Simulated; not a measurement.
## Single-point calculation of Pt

System: Pt (Fm-3m, 1 atom in the cell).
Method: DFT, LDA, plane waves, PAW, no spin polarisation.

The structure derives from a Materials Project entry. Figures and captions count atoms from 1; the log counts them from 0 in places.

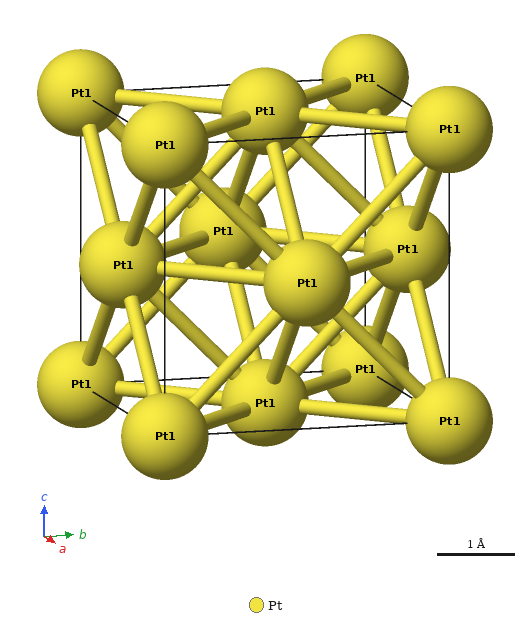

Figure 1. The structure as given in the input (ball-and-stick view of the cell 4 times as large as that of the calculation, set on its symmetry axes, seen slightly off an axis; atoms are numbered from 1 in the order of the input). Near neighbours in the crystal (not all of them lie inside the picture): Pt has 12 Pt at 2.75 Å.

### Summary

```tsv
quantity	value
outcome	converged
space group (tolerance 0.01 Å)	Fm-3m (225)
electrons treated	18
free energy	−12244.9911 eV
Fermi energy	23.736 eV
gap on the k-point mesh	none (metallic)
pressure	0.05 GPa
largest force (length of the vector)	under 0.001 eV/Å
hardware	4 threads of Arm Neoverse V2, 24 GiB of memory available, shared host
wall time	5.8 s (CPU time 22 s)
peak memory	0.67 GiB
```

### Notes

Settings chosen away from the usual ones: crystal.symmetry set to {"detect": false}. Spin–orbit coupling is left out, which matters for Pt.

### Input
```yaml
crystal:
  lattice:
    - [2.7532983195, 0.0, 0.0]
    - [-1.3766491598, 2.3844262889, 0.0]
    - [1.3766491598, 0.794808763, 2.2480586642]
  atoms:
    - { symbol: Pt, position: [0.0, 0.0, 0.0] }
  symmetry: { detect: false }
basis:
  ecutwfc: 420
kpoints:
  mp_grid: { grid: [15, 15, 15] }
hamiltonian:
  xc: lda
scf:
  occupations: { method: gaussian, width: 0.1 }
output:
  forces: true
  eigenvalues: true
  stress: true
```

Command:
```bash
dft run input.yaml --threads 4 --pin off --max-ram 8192MiB --backend cpu --events-out ev --progress --plain --runs-dir out
```

### Output
```
Engine: dft, aarch64-unknown-linux-gnu
Pseudopotentials: kind: paw
Pseudopotential: Pt, paw, valence charge 18, recommended cutoff 420 eV (normal), Pt.paw
Functional definition: SPW92
  exchange = slater_x
  correlation = pw_c
Crystal: 1 atoms, lattice volume = 14.759 Å³
Basis set: ecut = 420 eV, 283 PW (Γ)
Bands: 13, of which v1, the nominal top of the filled ones, is band 9 counted from 1 (8 counted from 0)
Symmetry: 1 space group operations
k-points: 1688 of 3375 (time reversal used)
Non-local potential: Pt, projectors of the file, l = 0: 3, l = 1: 2, l = 2: 2, l = 3: 1
PAW form: soft (Blöchl's): semilocal exchange-correlation on the pseudo side does not see the compensation charge
PAW frozen core: Pt, regenerated for the run's functional, and the local potential with it (the file was generated under x = pbe(κ = 0.804, μ = 0.2195149727645171), c = pbe(β = 0.06672455060314922))
PAW one-centre angular grid: Pt, 590 points (default); XC on 64 Gauss nodes
Initial density: superposition of atomic densities (neutral atoms: chi_scale 0, normalization atom), corrected by the library's trained network
Initial wavefunctions: pseudopotential atomic-orbital guess
Functional: x = slater, c = lda
SCF iter   1: F=—  HF=-12244.992028 eV  |F-HF|=—  |Δ(HF+E_count)|=         —  Δρ=6.38e-3  dr2=2.34e-3  ethr=1.77e-3  ⟨swp⟩=5.0  Hψ=123559  notcnv=0
preconditioner: auto → none  [metal: Δε(μ)=0.012 eV  Ē_g=14.442 eV  σ=0.100 eV  W_gap=0.06  n_scr=8 (ndim 8)  ℏωp=30.6 eV  f_vac=0.000  D(μ)=1.60/eV (n_scr^D=14)  sad-step TF]
SCF iter   2: F=—  HF=-12244.991206 eV  |F-HF|=—  |Δ(HF+E_count)|=   8.22e-4  Δρ=3.25e-3  dr2=4.96e-4  ethr=1.30e-5  ⟨swp⟩=1.3  Hψ=37121  notcnv=0
SCF iter   3: F=—  HF=-12244.991106 eV  |F-HF|=—  |Δ(HF+E_count)|=   1.00e-4  Δρ=2.42e-4  dr2=1.52e-6  ethr=2.75e-6  ⟨swp⟩=2.5  Hψ=30249  notcnv=0
SCF iter   4: F=—  HF=-12244.991107 eV  |F-HF|=—  |Δ(HF+E_count)|=   4.17e-7  Δρ=3.12e-5  dr2=3.75e-8  ethr=8.43e-9  ⟨swp⟩=2.5  Hψ=35418  notcnv=0
iter 5 did not close the SCF: its close was put off for the readings that it lacked (scf_convergence_deferred on its scf_iter line)
SCF iter   5: F=-12244.991107 eV  HF=-12244.991107 eV  |F-HF|=3.80e-10  |Δ(HF+E_count)|=   1.02e-7  Δρ=3.52e-6  dr2=6.68e-10  ethr=2.08e-10  ⟨swp⟩=2.6  Hψ=33932  notcnv=0
SCF iter   6: F=-12244.991107 eV  HF=-12244.991107 eV  |F-HF|=5.82e-11  |Δ(HF+E_count)|=  2.16e-10  Δρ=9.92e-7  dr2=8.01e-11  ethr=3.71e-12  ⟨swp⟩=1.2  Hψ=66793  notcnv=0
SCF 1 converged in 6 iterations: F = -12244.991107 eV  dr2 = 8.01e-11
  greatest PAW one-centre occupation: 1.000 electrons in one spin orbital (limit 2), on the Pt atom at site 0 (counted from 0), in its partial waves of l = 0
SCF converged after 6 iterations
Free energy (F): -12244.991107 eV
Harris-Foulkes:  -12244.991107 eV  (|F-HF|=5.82e-11)
Internal energy: -12244.983170 eV  (E = F + TS)
E sigma→0 (E₀):  -12244.987138 eV
Entropy (-TS):   -0.007937 eV (-7.937 meV/atom)
Fermi energy:    23.736252 eV
--- Per-component energies (eV) ---
  E_band       = -125.052061
  E_kinetic    = 639.340503
  E_local      = -1439.615666  (includes V_loc(G=0)·N_el)
  E_nonlocal   = 206.876355
  E_hartree    = 533.316694
  E_xc         = -260.900321
  E_vxc        = -303.406630  (∫ρ·V_xc dr)
  E_paw        = -9177.678784  (= ΣΔE_a)
  E_vpaw       = -294.880379  (= ΣTr[D̂ρ^β])
  E_aug_tail   = 0.000161  (compensation charges beyond the density's cutoff)
  E_ewald      = -2746.785981
  E_core_change = 0.463869  (= ΣΔE_core)
  E_smearing   = -0.007937  (= −TS)
  E_closure    = -0.000000  (closes the sum)
  Σ components = -12244.991107   (vs F -12244.991107, Δ=0.00e0)
--- Forces (eV/Å), atoms counted from 1 ---
  atom   1  Pt     0.00000007     0.00000003    -0.00000007
  max |Σ_I F_I| component: 7.43e-8 eV/Å
--- Stress (GPa, compression-positive) ---
        0.048072       0.000010       0.000001
        0.000010       0.047934       0.000053
        0.000001       0.000053       0.047956
  P = ⅓ Tr σ = 0.0480 GPa (0.480 kbar)
--- Band table (eV; the first three rows and the last of 1688) ---
  k-point 0: bands = ["-74.9924", "-28.8643", "-28.8643", "-28.8642", "13.1739", "19.7609", "19.7609", "19.7609", "22.0320", "22.0320", "38.2942", "43.2995", "43.2995"]
  k-point 1: bands = ["-74.9908", "-28.8871", "-28.8675", "-28.8675", "13.3575", "19.6783", "19.8346", "19.8346", "21.9903", "21.9903", "38.5810", "42.3947", "43.5816"]
  k-point 2: bands = ["-74.9863", "-28.9514", "-28.8767", "-28.8767", "13.8827", "19.4826", "20.0135", "20.0135", "21.9188", "21.9188", "39.3261", "40.6334", "44.3912"]
  k-point 1687: bands = ["-74.9438", "-29.3352", "-29.0690", "-29.0565", "16.5742", "17.0114", "22.7531", "23.4848", "24.1515", "26.5654", "32.5884", "35.0799", "35.6374"]
```
